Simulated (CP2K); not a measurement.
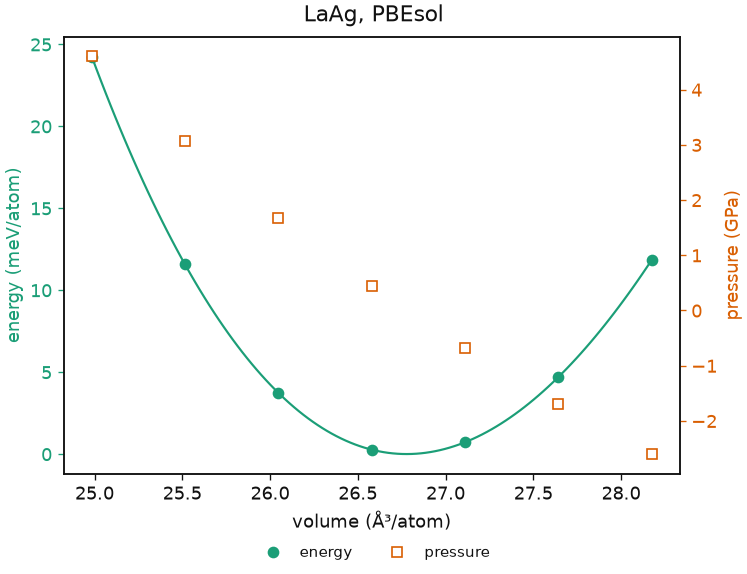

Method: DFT in Gaussian orbitals with a plane-wave density, no spin polarisation; energies at scaled volumes of the given cell, shape and fractions fixed, counted from the fit's minimum, third-order Birch-Murnaghan fit (CP2K 2026.2). Level: PBEsol.

k mesh 7×7×7; occupations Fermi–Dirac; smearing width 0.05 eV; potentials GTH PBE with UZH TZVP basis; density cutoff 6123 eV; program settings ngrids 4, basis sets La TZVP-MOLOPT-SR-GTH-q11, basis sets Ag TZVP-MOLOPT-PBE-GTH-q11, cutoff ry 450 Ry, rel cutoff ry 60 Ry.

Cell as given: a = 3.760 Å, b = 3.760 Å, c = 3.760 Å, α = 90.00°, β = 90.00°, γ = 90.00°; 2 atoms.

Caption: Energy and pressure against volume for LaAg, space group Pm-3m (No. 221).

A third-order Birch–Murnaghan fit gives V0 = 26.78 Å³/atom, B0 = 57.1 GPa and B′ = 4.4. The energy is 24.25 meV/atom at volume 24.98 Å³/atom and 11.83 meV/atom at 28.17 Å³/atom; the lowest computed point is at volume 26.58 Å³/atom (0.24 meV/atom), and no other minimum shows. The pressure falls from 4.60 GPa at volume 24.98 Å³/atom to −2.60 GPa at 28.17 Å³/atom, and changes sign near 26.79 Å³/atom.

Time and hardware: the PBEsol equation of state behind this (2 atoms in its input) needed 11 min (wall time) on one thread of Arm Neoverse V1. The host was shared with other jobs.
